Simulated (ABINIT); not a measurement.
## Quasiparticle gap of CsPbI2Br (P4/mmm) in ABINIT

How does a plane-wave GW calculation on CsPbI2Br (P4/mmm) run from the first input to the gap?

Program: ABINIT 10.8.3. Level of theory: PBE and many-body steps on it, plane waves. Results are calculated unless marked as measured.

**1. The structure**

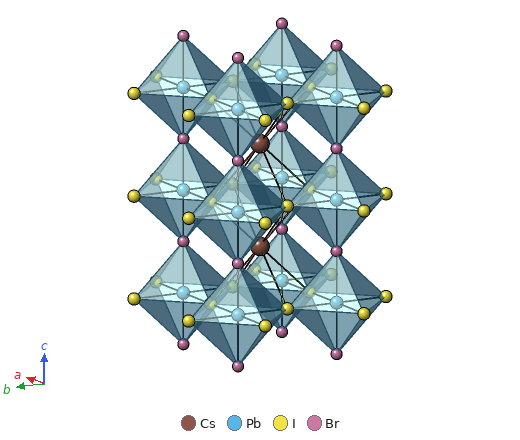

The cell as given, from a free direction (caesium brown, lead blue, iodine yellow, bromine pink). 1×1×2 cells are drawn. Some periodic images of atoms are drawn too.

The cell and positions are those that the Materials Project relaxed with its own functionals (PBE, PBE+U or r2SCAN), kept fixed. Spin-orbit coupling is left out unless a step names it.

**2. Ground state**

This step: ABINIT 10.8.3; DFT, PBE, plane waves, norm-conserving pseudopotentials.

The ground-state density comes first.

run.abi

```
acell 3*1.0 Angstrom
rprim 
  6.375296000000 0.000000000000 0.000000000000
  0.000000000000 6.375296000000 0.000000000000
  0.000000000000 0.000000000000 5.962220000000
ntypat 4
znucl 55 82 53 35
natom 5
typat 1 2 3 3 4
xred 
  0.500000000000 0.500000000000 0.500000000000
  0.000000000000 0.000000000000 0.000000000000
  0.000000000000 0.500000000000 0.000000000000
  0.500000000000 0.000000000000 0.000000000000
  0.000000000000 0.000000000000 0.500000000000
pp_dirpath "pseudos"
pseudos "Cs.upf, Pb.upf, I.upf, Br.upf"
ecut 34
ngkpt 4 4 4
nshiftk 1
shiftk 0 0 0
kptopt 1
chksymbreak 0
nband 55
occopt 1
tolvrs 1e-10
nstep 60
prtwf 0
optforces 0
optstress 0
indata_prefix "in"
outdata_prefix "out"
tmpdata_prefix "tmp"
```

Launch:

```bash
> OMP_NUM_THREADS=1 mpirun -n 8 abinit run.abi > log
```

Numbers of over 12 decimals in the logs are rounded to 6 here.

The log of the run:

```text
.Version 10.8.3 of ABINIT. v10.8.2 released Aug 2026.

 Symmetries : space group P4/m m m (#123); Bravais tP (primitive tetrag.)
================================================================================
 Values of the parameters that define the memory need of the present run
     intxc =       0    ionmov =       0      iscf =       7    lmnmax =       8
     lnmax =       8     mgfft =      64  mpssoang =       4    mqgrid =    3163
     natom =       5  nloc_mem =       1    nspden =       1   nspinor =       1
    nsppol =       1      nsym =      16    n1xccc =    2501    ntypat =       4
    occopt =       1   xclevel =       2
-    mband =          55        mffmem =           1         mkmem =           3
       mpw =       15510          nfft =      245760          nkpt =          18
================================================================================
  Rough estimation (10% accuracy) of disk space for files :
================================================================================

--------------------------------------------------------------------------------
------------- Echo of variables that govern the present computation ------------
--------------------------------------------------------------------------------
 -outvars: echo values of preprocessed input variables --------
            acell      1.8897261259E+00  1.8897261259E+00  1.8897261259E+00 Bohr

      chksymbreak           0
             ecut      3.40000000E+01 Hartree
-          fftalg         312

              ixc     -101130
              kpt      0.00000000E+00  0.00000000E+00  0.00000000E+00
                       2.50000000E-01  0.00000000E+00  0.00000000E+00
                       5.00000000E-01  0.00000000E+00  0.00000000E+00
                       2.50000000E-01  2.50000000E-01  0.00000000E+00
                       5.00000000E-01  2.50000000E-01  0.00000000E+00
                       5.00000000E-01  5.00000000E-01  0.00000000E+00
                       0.00000000E+00  0.00000000E+00  2.50000000E-01
                       2.50000000E-01  0.00000000E+00  2.50000000E-01
                       5.00000000E-01  0.00000000E+00  2.50000000E-01
   [... 7 further rows ...]
                       5.00000000E-01  2.50000000E-01  5.00000000E-01
                       5.00000000E-01  5.00000000E-01  5.00000000E-01
         kptrlatt        4    0    0      0    4    0      0    0    4
          kptrlen      4.50678516E+01
P           mkmem           3
            natom           5
            nband          55
            ngfft          64      64      60
             nkpt          18
            nstep          60
             nsym          16
           ntypat           4
              occ      2.000000  2.000000  2.000000  2.000000  2.000000  2.000000
                       2.000000  2.000000  2.000000  2.000000  2.000000  2.000000
                       2.000000  2.000000  2.000000  2.000000  2.000000  2.000000
                       2.000000  2.000000  2.000000  2.000000  2.000000  2.000000
                       2.000000  2.000000  2.000000  2.000000  2.000000  2.000000
                       2.000000  2.000000  2.000000  2.000000  2.000000  2.000000
                       2.000000  2.000000  2.000000  2.000000  2.000000  2.000000
                       2.000000  2.000000  2.000000  2.000000  2.000000  2.000000
                       2.000000  0.000000  0.000000  0.000000  0.000000  0.000000
                       0.000000
        optforces           0
        optstress           0
            prtwf           0
            rprim      6.3752960000E+00  0.0000000000E+00  0.0000000000E+00
[...]
spgroup         123

           tolvrs      1.00000000E-10

             xred      5.0000000000E-01  5.0000000000E-01  5.0000000000E-01
[...]
znucl       55.00000   82.00000   53.00000   35.00000

================================================================================

 chkinp: Checking input parameters for consistency.

================================================================================
== DATASET  1 ==================================================================
-   mpi_nproc: 8, omp_nthreads: 1 (-1 if OMP is not activated)

--- !DatasetInfo
iteration_state: {dtset: 1, }
dimensions: {natom: 5, nkpt: 18, mband: 55, nsppol: 1, nspinor: 1, nspden: 1, mpw: 15510, }
cutoff_energies: {ecut:  34.0, pawecutdg:  -1.0, }
electrons: {nelect:   9.80000000E+01, charge:   0.00000000E+00, occopt:   1.00000000E+00, tsmear:   1.00000000E-02, }

 Real(R)+Recip(G) space primitive vectors, cartesian coordinates (Bohr,Bohr^-1):
 R(1)= 12.0475634  0.0000000  0.0000000  G(1)=  0.0830043  0.0000000  0.0000000
 R(2)=  0.0000000 12.0475634  0.0000000  G(2)=  0.0000000  0.0830043  0.0000000
 R(3)=  0.0000000  0.0000000 11.2669629  G(3)=  0.0000000  0.0000000  0.0887551
 Unit cell volume ucvol=  1.6353296E+03 bohr^3
 Angles (23,13,12)=  9.00000000E+01  9.00000000E+01  9.00000000E+01 degrees

 getcut: wavevector=  0.0000  0.0000  0.0000  ngfft=  64  64  60
         ecut(hartree)=     34.000   => boxcut(ratio)=   2.02384

--- Pseudopotential description ------------------------------------------------
- Cs Generated using ONCVPSP code by D. R. Hamann
- 55.00000   9.00000  171031                  znucl, zion, pspdat
[...]
pspatm : epsatm=   25.72445091
         --- l  ekb(1:nproj) -->
[...]
pspatm: atomic psp has been read  and splines computed

- Br Generated using ONCVPSP code by D. R. Hamann
- 35.00000  17.00000  171031                  znucl, zion, pspdat
12 -101130 2 -1 1098                          pspcod,pspxc,lmax,lloc,mmax
     nproj     2     2     2     0
  pspatm : epsatm=   32.00824270
         --- l  ekb(1:nproj) -->
[...]
pspatm: atomic psp has been read  and splines computed

   1.30822163E+04                                ecore*ucvol(ha*bohr**3)
--------------------------------------------------------------------------------

_setup2: Arith. and geom. avg. npw (full set) are   15489.672   15489.665

================================================================================

--- !BeginCycle
iteration_state: {dtset: 1, }
solver: {iscf: 7, nstep: 60, nline: 4, wfoptalg: 0, }
tolerances: {tolvrs: 1.00E-10, }

     iter   Etot(hartree)      deltaE(h)  residm     vres2
 ETOT  1  -988.08698486200    -9.881E+02 1.558E+00 1.608E+03
 ETOT  2  -993.70778000267    -5.621E+00 1.933E-02 6.379E+02
 ETOT  3  -993.78037536344    -7.260E-02 7.633E-03 1.553E+02
 ETOT  4  -993.78657589749    -6.201E-03 2.118E-03 4.863E+01
 ETOT  5  -993.78874744094    -2.172E-03 6.692E-04 1.213E+01
 ETOT  6  -993.78909562038    -3.482E-04 5.209E-04 2.680E+00
 ETOT  7  -993.78916579906    -7.018E-05 3.713E-04 2.772E-01
 ETOT  8  -993.78917418542    -8.386E-06 4.265E-04 2.006E-02
 ETOT  9  -993.78917483623    -6.508E-07 7.116E-04 1.682E-03
 ETOT 10  -993.78917491060    -7.437E-08 6.491E-04 1.878E-04
 ETOT 11  -993.78917492283    -1.223E-08 6.947E-04 4.171E-05
 ETOT 12  -993.78917492478    -1.943E-09 4.050E-04 1.091E-05
 ETOT 13  -993.78917492509    -3.104E-10 8.063E-04 1.699E-06
 ETOT 14  -993.78917492522    -1.348E-10 3.127E-04 1.175E-07
 ETOT 15  -993.78917492520     1.751E-11 6.450E-04 4.133E-09
 ETOT 16  -993.78917492532    -1.137E-10 2.025E-04 5.057E-10
 ETOT 17  -993.78917492535    -3.195E-11 3.361E-04 3.590E-11

 At SCF step   17       vres2   =  3.59E-11 < tolvrs=  1.00E-10 =>converged.

--- !ResultsGS
iteration_state: {dtset: 1, }
comment   : Summary of ground state results
lattice_vectors:
- [ 12.0475634,   0.0000000,   0.0000000, ]
- [  0.0000000,  12.0475634,   0.0000000, ]
- [  0.0000000,   0.0000000,  11.2669629, ]
lattice_lengths: [  12.04756,   12.04756,   11.26696, ]
lattice_angles: [ 90.000,  90.000,  90.000, ] # degrees, (23, 13, 12)
lattice_volume:   1.6353296E+03
convergence: {deltae: -3.195E-11, res2:  3.590E-11, residm:  3.361E-04, diffor:  0.000E+00, }
etotal    :  -9.93789175E+02
entropy   :   0.00000000E+00
fermie    :   8.79201502E-02
cartesian_stress_tensor: null
pressure_GPa: null
xred      :
- [  5.0000E-01,   5.0000E-01,   5.0000E-01, Cs]
- [  0.0000E+00,   0.0000E+00,   0.0000E+00, Pb]
- [  0.0000E+00,   5.0000E-01,   0.0000E+00,  I]
- [  5.0000E-01,   0.0000E+00,   0.0000E+00,  I]
- [  0.0000E+00,   0.0000E+00,   5.0000E-01, Br]
cartesian_forces: null
force_length_stats: {min: null, max: null, mean: null, }

 Integrated electronic density in atomic spheres:
 ------------------------------------------------
 Atom  Sphere_radius  Integrated_density
[...]
================================================================================

 ----iterations are completed or convergence reached----

 Mean square residual over all n,k,spin=   68.072E-08; max=  33.610E-05
 reduced coordinates (array xred) for    5 atoms
       0.500000000000      0.500000000000      0.500000000000
       0.000000000000      0.000000000000      0.000000000000
       0.000000000000      0.500000000000      0.000000000000
       0.500000000000      0.000000000000      0.000000000000
       0.000000000000      0.000000000000      0.500000000000
 rms dE/dt=  0.0000E+00; max dE/dt=  0.0000E+00; dE/dt below (all hartree)
    1       0.000000000000      0.000000000000      0.000000000000
    2       0.000000000000      0.000000000000      0.000000000000
    3       0.000000000000      0.000000000000      0.000000000000
    4       0.000000000000      0.000000000000      0.000000000000
    5       0.000000000000      0.000000000000      0.000000000000

 cartesian coordinates (angstrom) at end:
    1      3.187648     3.187648     2.981110
    2      0.000000     0.000000     0.000000
    3      0.000000     3.187648     0.000000
    4      3.187648     0.000000     0.000000
    5      0.000000     0.000000     2.981110
 length scales=  1.889726125908  1.889726125908  1.889726125908 bohr
              =  1.000000000000  1.000000000000  1.000000000000 angstroms
 prteigrs : about to open file out_EIG
 Fermi (or HOMO) energy (hartree) =   0.08792   Average Vxc (hartree)=  -0.28071
 Eigenvalues (hartree) for nkpt=  18  k points:
 kpt#   1, nband= 55, wtk=  0.01563, kpt=  0.0000  0.0000  0.0000 (reduced coord)
  -6.35505   -6.35502   -5.04108   -4.39881   -4.39881   -4.39555   -4.39555   -4.39542
  -4.39540   -2.89843   -2.89843   -2.89807   -2.11670   -2.11504   -2.11504   -2.11047
  -2.11046   -1.52678   -1.52647   -1.52571   -1.52511   -1.52511   -1.52437   -1.52221
  -1.52202   -1.52202   -1.52176   -0.69694   -0.52639   -0.52559   -0.52366   -0.52313
  -0.52313   -0.42242   -0.35119   -0.33549   -0.21113   -0.21101   -0.21101   -0.16486
  -0.04946   -0.04102   -0.04102    0.03061    0.03061    0.03961    0.04009    0.04109
   0.04109    0.20408    0.23713    0.25176    0.25931    0.26608    0.26608
 prteigrs : prtvol=0 or 1, do not print more k-points.

--- !EnergyTerms
iteration_state     : {dtset: 1, }
comment             : Components of total free energy in Hartree
kinetic             :  3.53099161834247E+02
hartree             :  4.16972272530681E+02
xc                  : -1.42359144518186E+02
Ewald energy        : -3.83681183242736E+02
psp_core            :  7.99974270940041E+00
local_psp           : -1.19434647974386E+03
non_local_psp       : -5.14735444948974E+01
total_energy        : -9.93789174925349E+02
total_energy_eV     : -2.70423810859685E+04
band_energy         : -1.67431474217772E+02

== END DATASET(S) ==============================================================
================================================================================

 -outvars: echo values of variables after computation  --------
           etotal     -9.9378917493E+02
            nband          55
             nkpt          18
          spgroup         123
 [... the other variables as echoed above ...]

 Calculation completed.
```

The job ended after 3.7 min (8 MPI ranks of Intel Xeon Platinum 8488C (Sapphire Rapids), shared host; peak memory 1.2 GiB).

Numbers from this step:

| Property | Result |
| --- | --- |
| total energy | -27042.3811 eV |
| gap | 1.485 eV |
| k of the valence top | 0.5, 0.5, 0.5 |
| k of the conduction bottom | 0.5, 0.5, 0.5 |
| least direct gap | 1.485 eV |

The gap is direct, at (0.500, 0.500, 0.500).

(Part 1 of 3 ends here.)

[Paths, hosts, dates, memory and timing lines, banners, echoed tables and standing remarks are left out of the program output.]

[Logs are printed without paths, hosts, clocks, repeated set-up lines and the standing remarks that a program may print on its own settings, such as how far it seeks lower states.]

[Runs of the session that timed out or met a known fault of the program may be left out.]

[Hosts, paths, dates, database ids (printed as entryN), source tags and the programs' standing remarks are cut or masked in the printed files.]

[G0W0 gaps are taken among the corrected bands and points alone; a level outside them can change the order at an edge.]

[Where the unnamed code stands beside ABINIT at settings called matched, ABINIT's density can come from a denser mesh and the files from another edition; pairs whose starting gaps differed by over 0.03 eV were left out, so agreement reads better than it is.]
